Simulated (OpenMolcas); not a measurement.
**Run report: Re⁵⁺, multiconfigurational calculation**

Re⁵⁺. Computed at this level: state-averaged XMS-CASPT2, IPEA shift 0.35, sigma1 shift 0.05 hartree, active space 2 electrons in the shell 5d, basis ANO-RCC-VTZP, X2C scalar Hamiltonian, spin-orbit coupling by RASSI with atomic mean-field integrals (OpenMolcas).

## Input
```
&GATEWAY
Coord
1

Re 0.0 0.0 0.0
Basis=ANO-RCC-VTZP
Group=XYZ
NoMove
AngMom=0.0 0.0 0.0
AMFI
RX2C
&SEWARD
&RASSCF
FileOrb=start.orb
Symmetry=1
Spin=3
nActEl=2 0 0
Inactive=15 19
Ras2=5 0
CIRoot=10 10 1
SDav=10
CIMx=300
Iter=120 100
PrWF=0.3
OrbListing=Nothing
MaxOrb=0
Atom
>>> COPY $Project.JobIph JOB001
&RASSCF
FileOrb=start.orb
Symmetry=1
Spin=1
nActEl=2 0 0
Inactive=15 19
Ras2=5 0
CIRoot=15 15 1
SDav=15
CIMx=300
Iter=120 100
PrWF=0.3
OrbListing=Nothing
MaxOrb=0
Atom
CIOnly
>>> COPY $Project.JobIph JOB002
&RASSI
NrOfJobIphs=2 10 15
1 2 3 4 5 6 7 8 9 10
1 2 3 4 5 6 7 8 9 10 11 12 13 14 15
IphNames
JOB001
JOB002
EJob
SpinOrbit
DIPRint=1.0
SOCoupling=1000.0
Subsets=2
MEES
Property=10
'ANGMOM' 1 'ANGMOM' 2 'ANGMOM' 3 'MLTPL  1' 1 'MLTPL  1' 2 'MLTPL  1' 3
'AMFI' 1 'AMFI' 2 'AMFI' 3 'MLTPL  2' 6
SOProperty=3
'ANGMOM' 1 'ANGMOM' 2 'ANGMOM' 3
>>> COPY JOB001 $Project.JobIph
&CASPT2
XMultistate=10 1 2 3 4 5 6 7 8 9 10
Frozen=15 19
IPEA=0.35
Sig1=0.05
MaxIter=60
WThr=0.0 0.3 0.05
PrWF=0.5
NoMix
>>> COPY JOB002 $Project.JobIph
&CASPT2
XMultistate=15 1 2 3 4 5 6 7 8 9 10 11 12 13 14 15
Frozen=15 19
IPEA=0.35
Sig1=0.05
MaxIter=60
WThr=0.0 0.3 0.05
PrWF=0.5
NoMix
```

The file start.orb holds starting orbitals from an earlier step. A driver script formed the levels outside the program, from RASSI's spin-orbit matrix and the CASPT2 energies (for multi-state variants, the effective Hamiltonian), averaged over the components of each term or state. The log and the time are those of the CASPT2 step.

Run as:
```bash
OMP_NUM_THREADS=1 MOLCAS_MEM=2252 MOLCAS_PROJECT=a pymolcas a.inp > a.log  # once for each step of the input, in one work folder
```

## Log (extracts)
```
--- CASPT2 ---
Orbital specifications:
      -----------------------

      Symmetry species                           1   2
                                                ag  au
      Frozen orbitals                           15  19
      Inactive orbitals                          0   0
      Active orbitals                            5   0
      Secondary orbitals                        31  34
      Deleted orbitals                           0   0
      Number of basis functions                 51  53
Type of calculation                        XMS-CASPT2
      Fock operator                              state-average
      IPEA shift                                 0.35
      Real shift                                 0.00
      Imaginary shift                            0.00
      Sigma^1 regularizer                        0.05
      The input orbitals will be transformed to quasi-canonical
      The input states will be rotated to diagonalize the Fock operator
Reference energy:      -16685.0128381260
      E2 (Non-variational):      -0.0053749830
      Shift correction:           0.0000000008
      E2 (Variational):          -0.0053749822
      Total energy:          -16685.0182131081
      Residual norm:              0.0000000727
      Reference weight:           0.99857
      Contributions to the CASPT2 correlation energy
      Active & Virtual Only:         -0.0053749830
      One Inactive Excited:           0.0000000000
      Two Inactive Excited:           0.0000000000
Reference energy:      -16685.0128381260
      E2 (Non-variational):      -0.0043967610
      Shift correction:           0.0000000009
      E2 (Variational):          -0.0043967601
      Total energy:          -16685.0172348861
      Residual norm:              0.0000000717
      Reference weight:           0.99884
      Contributions to the CASPT2 correlation energy
      Active & Virtual Only:         -0.0043967610
      One Inactive Excited:           0.0000000000
      Two Inactive Excited:           0.0000000000
::    XMS-CASPT2 Root  1     Total energy: -16685.01711053
::    XMS-CASPT2 Root  2     Total energy: -16685.01711044
::    XMS-CASPT2 Root  3     Total energy: -16685.01711039
::    XMS-CASPT2 Root  4     Total energy: -16685.01711027
::    XMS-CASPT2 Root  5     Total energy: -16685.01711020
::    XMS-CASPT2 Root  6     Total energy: -16685.01711012
::    XMS-CASPT2 Root  7     Total energy: -16685.01710996
::    XMS-CASPT2 Root  8     Total energy: -16684.96264452
::    XMS-CASPT2 Root  9     Total energy: -16684.96264448
::    XMS-CASPT2 Root 10     Total energy: -16684.96264442
--- CASPT2 ---
Orbital specifications:
      -----------------------

      Symmetry species                           1   2
                                                ag  au
      Frozen orbitals                           15  19
      Inactive orbitals                          0   0
      Active orbitals                            5   0
      Secondary orbitals                        31  34
      Deleted orbitals                           0   0
      Number of basis functions                 51  53
Type of calculation                        XMS-CASPT2
      Fock operator                              state-average
      IPEA shift                                 0.35
      Real shift                                 0.00
      Imaginary shift                            0.00
      Sigma^1 regularizer                        0.05
      The input orbitals will be transformed to quasi-canonical
      The input states will be rotated to diagonalize the Fock operator
Reference energy:      -16684.9599572505
      E2 (Non-variational):      -0.0125421253
      Shift correction:          -0.0000005013
      E2 (Variational):          -0.0125426267
      Total energy:          -16684.9724998772
      Residual norm:              0.0000006584
      Reference weight:           0.99329
      Contributions to the CASPT2 correlation energy
      Active & Virtual Only:         -0.0125421253
      One Inactive Excited:           0.0000000000
      Two Inactive Excited:           0.0000000000
Reference energy:      -16684.9599572505
      E2 (Non-variational):      -0.0172826251
      Shift correction:          -0.0000004419
      E2 (Variational):          -0.0172830670
      Total energy:          -16684.9772403175
      Residual norm:              0.0000006984
      Reference weight:           0.99217
      Contributions to the CASPT2 correlation energy
      Active & Virtual Only:         -0.0172826251
      One Inactive Excited:           0.0000000000
      Two Inactive Excited:           0.0000000000
::    XMS-CASPT2 Root  1     Total energy: -16684.97631794
::    XMS-CASPT2 Root  2     Total energy: -16684.97630970
::    XMS-CASPT2 Root  3     Total energy: -16684.97630094
::    XMS-CASPT2 Root  4     Total energy: -16684.97629424
::    XMS-CASPT2 Root  5     Total energy: -16684.97628455
::    XMS-CASPT2 Root  6     Total energy: -16684.94221784
::    XMS-CASPT2 Root  7     Total energy: -16684.94221743
::    XMS-CASPT2 Root  8     Total energy: -16684.94221706
::    XMS-CASPT2 Root  9     Total energy: -16684.94221658
::    XMS-CASPT2 Root 10     Total energy: -16684.94221602
::    XMS-CASPT2 Root 11     Total energy: -16684.94221563
::    XMS-CASPT2 Root 12     Total energy: -16684.94221500
::    XMS-CASPT2 Root 13     Total energy: -16684.94221451
::    XMS-CASPT2 Root 14     Total energy: -16684.94221351
::    XMS-CASPT2 Root 15     Total energy: -16684.84678301
```

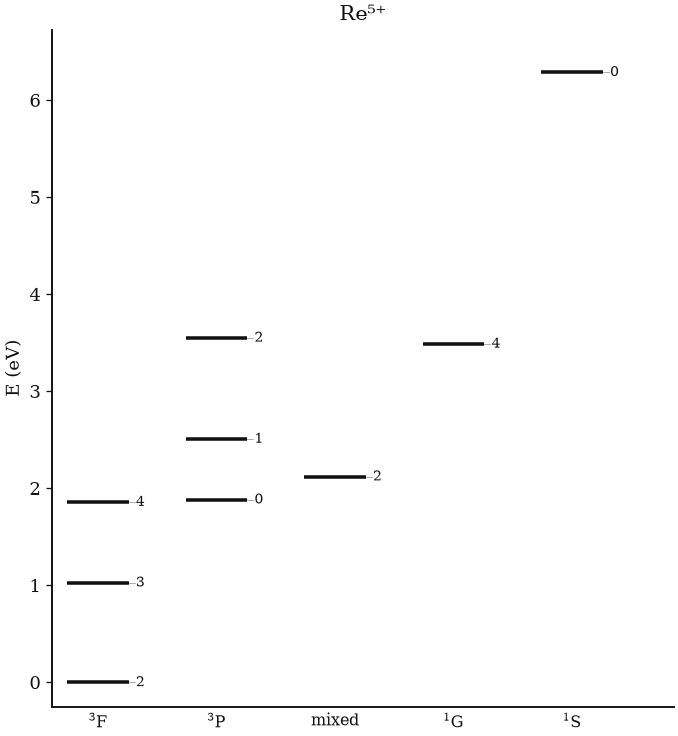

**Figure 1.** Level diagram of Re⁵⁺ (rhenium, Z = 75). The lowest level is 5d² ³F₂. The first excited level, 5d² ³F₃, lies at 1.03 eV. The ground term spreads over 1.86 eV in the order J = 2, 3, 4, a normal multiplet. All levels drawn have even parity, so no electric dipole line joins them. The leading LS term holds 85 % of a level on average, 88 % of the ground level. The ground level has g = 0.708. Spin-orbit coupling puts the ground level 1.28 eV below the lowest spin-free term.

```csv
Configuration,Level,E (eV),LS purity (%)
5d²,³F₂,0,88
5d²,³F₃,1.026,100
5d²,³F₄,1.857,89
5d²,³P₀,1.882,91
5d²,"J = 2 (even, mixed)",2.120,54
5d²,³P₁,2.508,100
5d²,¹G₄,3.488,89
5d²,³P₂,3.551,63
5d²,¹S₀,6.287,91
```

## Key numbers

```tsv
quantity	value
outcome	converged
lowest level	5d² ³F₂
first excited level	5d² ³F₃, 8,277 cm⁻¹
energy of the lowest spin-free term	−16685.01711 hartree
energy of the lowest spin-orbit level	−16685.06404 hartree
CASPT2 correlation energy	−0.0043 hartree
largest spread among components of a term	7.3 cm⁻¹
lowest reference weight	0.991
hardware	1 thread of AMD EPYC (Zen 4), 10 GiB of memory available, shared host
wall time	1.6 s
```

## Remarks

Limits: only configurations of the active space are included.
